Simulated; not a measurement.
# Geometry relaxation, with input and output: SiPNH$_{8}$ (part 1 of 2)

The run: geometry relaxation of SiPNH$_{8}$. Method and program: RKS PBE0-D4/def2-SVP.

The input holds or restrains some coordinates. Figures and captions count atoms from 1; the log counts them from 0 in places.

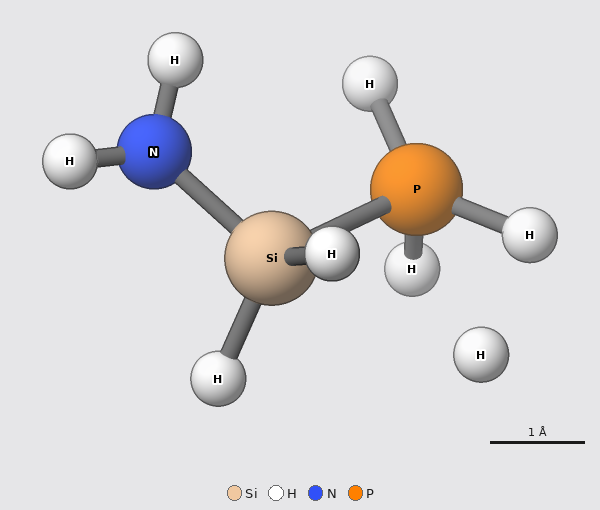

**Figure 1.** The starting structure (ball-and-stick view, seen at a tilt).

Input file:
```yaml
crystal:
  periodic: [false, false, false]
  atoms:
    - {symbol: Si, position_ang: [0.331400, -0.327000, 0.762400]}
    - {symbol: H, position_ang: [2.131100, 0.050100, -0.942800]}
    - {symbol: H, position_ang: [0.715700, -1.730600, 0.725100]}
    - {symbol: H, position_ang: [1.247200, 0.559600, 1.476500]}
    - {symbol: N, position_ang: [-1.318600, -0.343900, 1.261400]}
    - {symbol: H, position_ang: [1.362700, 1.117200, -1.554800]}
    - {symbol: P, position_ang: [0.110100, 0.592000, -1.248400]}
    - {symbol: H, position_ang: [-1.576100, -0.779800, 2.131700]}
    - {symbol: H, position_ang: [-1.897100, 0.465700, 1.097200]}
    - {symbol: H, position_ang: [-1.295200, 0.841000, -1.561500]}
    - {symbol: H, position_ang: [0.188900, -0.444100, -2.146700]}
basis:
  gaussian: {orbitals: def2-SVP}
hamiltonian: {xc: pbe0, dispersion: d4}
relax: {f_tol: 0.04, max_steps: 150, escape_saddle: false, constraints: [{distance: [0, 6]}, {distance: [1, 5]}, {distance: [0, 1]}, {distance: [5, 6]}]}
```

Run as:
```bash
dft run in.yaml --threads 4 --pin off --events-out ev --progress --plain --max-ram 9574MiB
```

Output:
```
Functional definition: PBE0
  name "PBE0"
  cite "Adamo & Barone, J. Chem. Phys. 110, 6158 (1999) doi:10.1063/1.478522"
  cite "Perdew, Burke & Ernzerhof, Phys. Rev. Lett. 77, 3865 (1996) doi:10.1103/PhysRevLett.77.3865"
  parent pbe
  parameter a = 0.25
  parameter kappa = 0.804
  parameter beta = 0.06672455060314922
  exchange = (1 - a)*pbe_x(kappa = kappa, mu = beta*pi^2/3) + a*exact_x
  correlation = pbe_c(beta = beta)
950 factors; integrals over basis functions are off by at most 4.8e-4 eV
mean field evaluation 1: about -18763.3887 eV, gradient 4.9e1 eV
mean field evaluation 2: about -18757.9432 eV, gradient 6.7e1 eV
mean field evaluation 4: about -18768.2301 eV, gradient 1.9e0 eV
mean field evaluation 8: about -18768.2570 eV, gradient 1.8e-2 eV
mean field -18768.25700516 eV, -689.7207233582 hartree, gradient 1.5e-5 eV, S^2 0.000000; 0 other end points of the search recorded, 0 dependent functions left out
the calculation of the forces begins
reference -18768.25703272 eV, -689.7207243711 hartree; 22, 22 occupied and 68, 68 virtual orbitals, 950 factors
relax step   1: F+E_penalty+E_count = -18768.46462997 eV  Δ(F+E_penalty+E_count) = +0.000e0 eV  max|allowed force component| = 7.185e-1 eV/Å  Δτ_max = 0.0000 Å  (25 SCF iters, accepted)
  distance Si 0 - P 6 held at 2.221903 Å   reaction = -6.5547e-2 eV/Å
  distance H 1 - H 5 held at 1.450409 Å   reaction = +3.3804e-1 eV/Å
  distance Si 0 - H 1 held at 2.507754 Å   reaction = +2.7626e-1 eV/Å
  distance H 5 - P 6 held at 1.392380 Å   reaction = -1.5549e0 eV/Å
these checks for a lower state are left out or cut short: starts, cluster_reference, orbital_swaps, neighbouring_geometries, increment
950 factors; integrals over basis functions are off by at most 5.0e-4 eV
mean field evaluation 16: about -18768.1581 eV, gradient 8.2e0 eV
mean field -18768.37634818 eV, -689.7251091330 hartree, gradient 1.6e-5 eV, S^2 0.000000; 0 other end points of the search recorded, 0 dependent functions left out
[... from here on the field's lines of each further geometry are left out, up to the last ...]
relax step   2: F+E_penalty+E_count = -18768.58200841 eV  Δ(F+E_penalty+E_count) = -1.174e-1 eV  max|allowed force component| = 3.232e-1 eV/Å  Δτ_max = 0.1812 Å  (27 SCF iters, accepted)
relax step   3: F+E_penalty+E_count = -18768.60599236 eV  Δ(F+E_penalty+E_count) = -2.398e-2 eV  max|allowed force component| = 2.486e-1 eV/Å  Δτ_max = 0.0825 Å  (24 SCF iters, accepted)
relax step   4: F+E_penalty+E_count = -18768.61536939 eV  Δ(F+E_penalty+E_count) = -9.377e-3 eV  max|allowed force component| = 2.079e-1 eV/Å  Δτ_max = 0.0647 Å  (23 SCF iters, accepted)
relax step   5: F+E_penalty+E_count = -18768.61262442 eV  Δ(F+E_penalty+E_count) = +2.745e-3 eV  max|allowed force component| = 3.076e-1 eV/Å  Δτ_max = 0.1456 Å  (27 SCF iters, rejected (line search))
relax step   6: F+E_penalty+E_count = -18768.62414664 eV  Δ(F+E_penalty+E_count) = -8.777e-3 eV  max|allowed force component| = 8.499e-2 eV/Å  Δτ_max = 0.0723 Å  (25 SCF iters, accepted)
relax step   7: F+E_penalty+E_count = -18768.63003321 eV  Δ(F+E_penalty+E_count) = -5.887e-3 eV  max|allowed force component| = 9.725e-2 eV/Å  Δτ_max = 0.1000 Å  (27 SCF iters, accepted)
relax step   8: F+E_penalty+E_count = -18768.63672437 eV  Δ(F+E_penalty+E_count) = -6.691e-3 eV  max|allowed force component| = 1.270e-1 eV/Å  Δτ_max = 0.1463 Å  (26 SCF iters, accepted)
relax step   9: F+E_penalty+E_count = -18768.58507592 eV  Δ(F+E_penalty+E_count) = +5.165e-2 eV  max|allowed force component| = 1.787e0 eV/Å  Δτ_max = 0.1945 Å  (27 SCF iters, rejected (line search))
relax step  10: F+E_penalty+E_count = -18768.64467822 eV  Δ(F+E_penalty+E_count) = -7.954e-3 eV  max|allowed force component| = 5.757e-1 eV/Å  Δτ_max = 0.0972 Å  (27 SCF iters, accepted)
relax step  11: F+E_penalty+E_count = -18768.66290535 eV  Δ(F+E_penalty+E_count) = -1.823e-2 eV  max|allowed force component| = 1.165e0 eV/Å  Δτ_max = 0.0954 Å  (27 SCF iters, accepted)
relax step  12: F+E_penalty+E_count = -18768.68660163 eV  Δ(F+E_penalty+E_count) = -2.370e-2 eV  max|allowed force component| = 1.820e0 eV/Å  Δτ_max = 0.1475 Å  (27 SCF iters, accepted)
relax step  13: F+E_penalty+E_count = -18768.71205899 eV  Δ(F+E_penalty+E_count) = -2.546e-2 eV  max|allowed force component| = 9.163e-1 eV/Å  Δτ_max = 0.1939 Å  (26 SCF iters, accepted)
relax step  14: F+E_penalty+E_count = -18768.78192241 eV  Δ(F+E_penalty+E_count) = -6.986e-2 eV  max|allowed force component| = 1.301e-1 eV/Å  Δτ_max = 0.1615 Å  (26 SCF iters, accepted)
relax step  15: F+E_penalty+E_count = -18768.78366966 eV  Δ(F+E_penalty+E_count) = -1.747e-3 eV  max|allowed force component| = 6.872e-2 eV/Å  Δτ_max = 0.0427 Å  (23 SCF iters, accepted)
the calculation of the forces begins
reference -18768.59567079 eV, -689.7331690904 hartree; 22, 22 occupied and 68, 68 virtual orbitals, 950 factors
relax step  16: F+E_penalty+E_count = -18768.78454821 eV  Δ(F+E_penalty+E_count) = -8.786e-4 eV  max|allowed force component| = 3.858e-2 eV/Å  Δτ_max = 0.0163 Å  (22 SCF iters, accepted)
  distance Si 0 - P 6 held at 2.221903 Å   reaction = -6.5259e-1 eV/Å
  distance H 1 - H 5 held at 1.450409 Å   reaction = -2.3209e0 eV/Å
  distance Si 0 - H 1 held at 2.507754 Å   reaction = +6.1076e-2 eV/Å
  distance H 5 - P 6 held at 1.392380 Å   reaction = +3.1832e-1 eV/Å
950 factors; integrals over basis functions are off by at most 7.8e-4 eV
mean field evaluation 128: about -18768.5956 eV, gradient 5.2e-5 eV
```

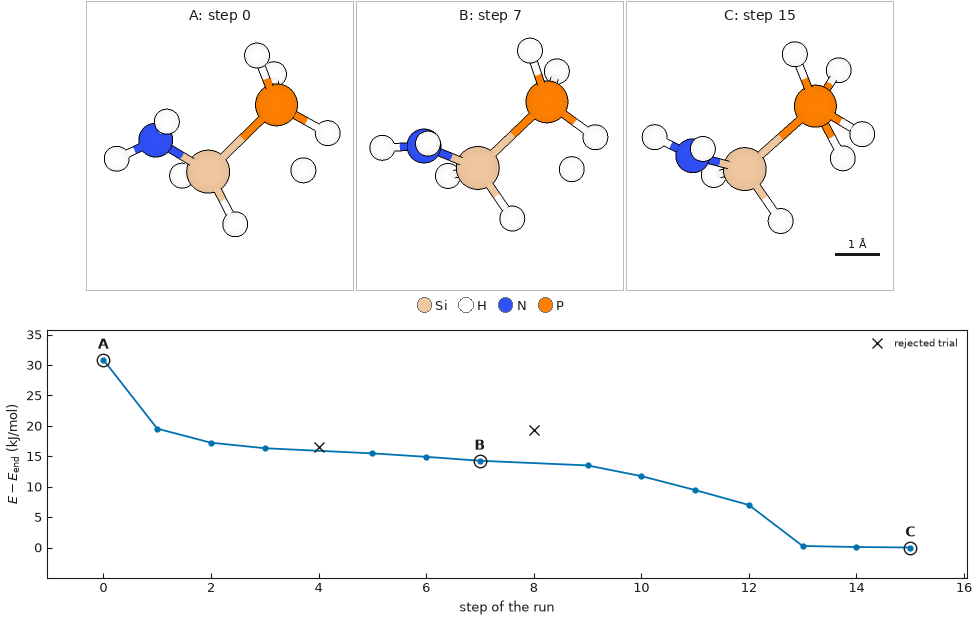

**Figure 2.** Frames of the restrained relaxation (ball-and-stick view, seen at a tilt) above the curves, on which the letters mark them (the first geometry is step 0 here and step 1 in the log).

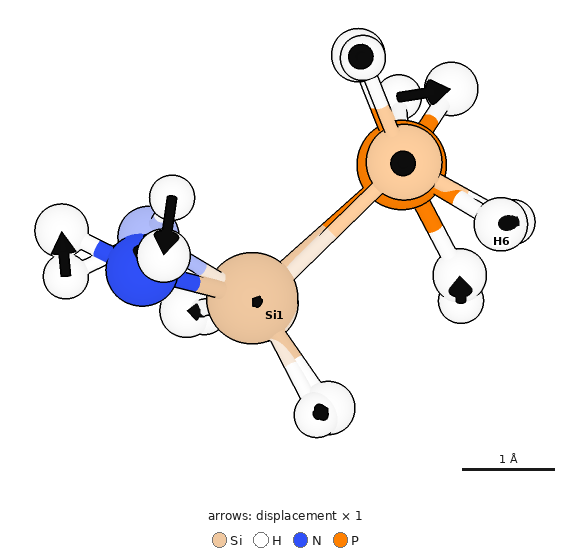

**Figure 3.** Start (faint) and end (solid) with the displacements as black arrows, at true length (ball-and-stick view, seen at a tilt). The two geometries are laid on each other by the best rigid fit. Over 15 geometry steps the energy falls by 30.9 kJ/mol. Largest force component: 0.72 eV/Å at the start, 0.039 eV/Å at the end. The line search rejected the trial steps at points 4, 8 (counted from 0) and went back. H9 moves most after the best rigid fit: 0.73 Å. Largest moves by element: H 0.73 Å, N 0.45 Å, P 0.44 Å, Si 0.11 Å. Among the contacts that change: H2–P7 2.115 → 1.527 Å, P7–H11 1.374 → 1.434 Å, P7–H10 1.461 → 1.516 Å, Si1–H3 1.456 → 1.491 Å. New bonds form: H2–P7 (2.11 → 1.53 Å). Among the angles that change: Si1–P7–H11 105.9° → 140.6°, H6–P7–H10 138.9° → 113.6°, N5–Si1–P7 99.8° → 120.4°. (Atoms are counted from 1 in the order of the input.)

```
mean field -18768.59564295 eV, -689.7331680674 hartree, gradient 9.2e-6 eV, S^2 0.000000; 1 other end points of the search recorded, 0 dependent functions left out
the calculation of the forces begins
reference -18768.59567079 eV, -689.7331690904 hartree; 22, 22 occupied and 68, 68 virtual orbitals, 950 factors
Total energy: -18768.78457605 eV, -689.7401112305 hartree
Atom 0 at     0.224401    -0.339695     0.782492 Å, force     0.023963    -0.193400     0.581765 eV/Å
Atom 1 at     1.832946     0.191875    -1.066521 Å, force     1.173349    -1.948195     0.428561 eV/Å
Atom 2 at     0.568849    -1.788537     0.849958 Å, force     0.004302     0.002347     0.000723 eV/Å
Atom 3 at     1.337225     0.514342     1.297363 Å, force    -0.001426    -0.001555    -0.000399 eV/Å
Atom 4 at    -1.246028    -0.152370     1.658029 Å, force    -0.031803     0.031053     0.012853 eV/Å
Atom 5 at     1.078567     1.407323    -1.305858 Å, force    -1.371972     1.683332    -0.406667 eV/Å
Atom 6 at     0.334879     0.231521    -1.361886 Å, force     0.216359     0.437426    -0.609698 eV/Å
Atom 7 at    -1.898357    -0.919940     1.761793 Å, force     0.005608    -0.005341    -0.003220 eV/Å
Atom 8 at    -1.708479     0.745336     1.741222 Å, force    -0.002479    -0.002793     0.006525 eV/Å
Atom 9 at    -1.124250     0.453007    -1.707691 Å, force    -0.004921    -0.003329    -0.006135 eV/Å
Atom 10 at     0.600349    -0.342662    -2.648802 Å, force    -0.010981     0.000456    -0.004308 eV/Å
Dipole moment:    -0.380406     0.016610     0.156919 e Å
```

Trajectory as extended XYZ (Å, eV, eV/Å), 16 frames, from step=1 to step=16:
```
11
Properties=species:S:1:pos:R:3:forces:R:3 step=1 energy=-18768.46463
Si    0.3314   -0.3270    0.7624    0.0216   0.1858  -0.3333
H     2.1311    0.0501   -0.9428   -0.2890   0.1740   0.0818
H     0.7157   -1.7306    0.7251    0.3442  -0.5385   0.0817
H     1.2472    0.5596    1.4765    0.4521   0.2982   0.3194
N    -1.3186   -0.3439    1.2614   -0.1997   0.0518  -0.0369
H     1.3627    1.1172   -1.5548    1.6946   0.4643   0.0798
P     0.1101    0.5920   -1.2484   -1.4710  -0.2516   0.1275
H    -1.5761   -0.7798    2.1317   -0.1137  -0.2569   0.2747
H    -1.8971    0.4657    1.0972   -0.1627   0.2485   0.0238
H    -1.2952    0.8410   -1.5615   -0.4305   0.3429   0.0137
H     0.1889   -0.4441   -2.1467    0.1540  -0.7185  -0.6322
11
Properties=species:S:1:pos:R:3:forces:R:3 step=2 energy=-18768.58201
Si    0.2985   -0.2894    0.7213    0.1285  -0.4079   0.2274
H     2.1827    0.0227   -0.9039   -0.5568   0.2739   0.0348
H     0.7468   -1.7002    0.7361    0.0089  -0.1296   0.0791
H     1.2529    0.5895    1.4435    0.1025   0.2126  -0.0766
N    -1.3370   -0.3180    1.3049   -0.3193   0.1488   0.2106
H     1.3511    1.0924   -1.4213    1.9119   0.4260  -0.0429
P     0.0801    0.5308   -1.3322   -1.7624  -0.2018  -0.2294
H    -1.5761   -0.8733    2.1279    0.0787   0.1528  -0.2692
H    -1.9071    0.5292    1.2666    0.1733  -0.2822   0.0887
H    -1.3285    0.8982   -1.6512    0.1954  -0.1098   0.0385
H     0.2367   -0.4817   -2.2915    0.0393  -0.0828  -0.0610
11
Properties=species:S:1:pos:R:3:forces:R:3 step=3 energy=-18768.60599
Si    0.2787   -0.3098    0.7115    0.3214  -0.1084   0.3848
H     2.1572    0.0167   -0.9173   -0.4652   0.2357   0.0811
H     0.7327   -1.7267    0.7782   -0.0560   0.0450   0.0064
H     1.2446    0.6250    1.3694   -0.0337  -0.0084  -0.0262
N    -1.3519   -0.3185    1.3179   -0.1381   0.1195   0.1238
H     1.3652    1.1178   -1.4311    1.7677   0.4009   0.0182
P     0.1003    0.5442   -1.3319   -1.6876  -0.5955  -0.3502
H    -1.5932   -0.9076    2.1143    0.0681   0.1126  -0.2160
H    -1.8978    0.5440    1.3328    0.1488  -0.2486   0.0421
H    -1.3085    0.8927   -1.6556    0.1099  -0.0455  -0.0125
H     0.2729   -0.4777   -2.2881   -0.0354   0.0926  -0.0516
```

The PBE0-D4/def2-SVP run behind this (11 atoms in its input) took 21 s on 4 threads of Arm Neoverse V1. The host was shared, and the program was a development build.
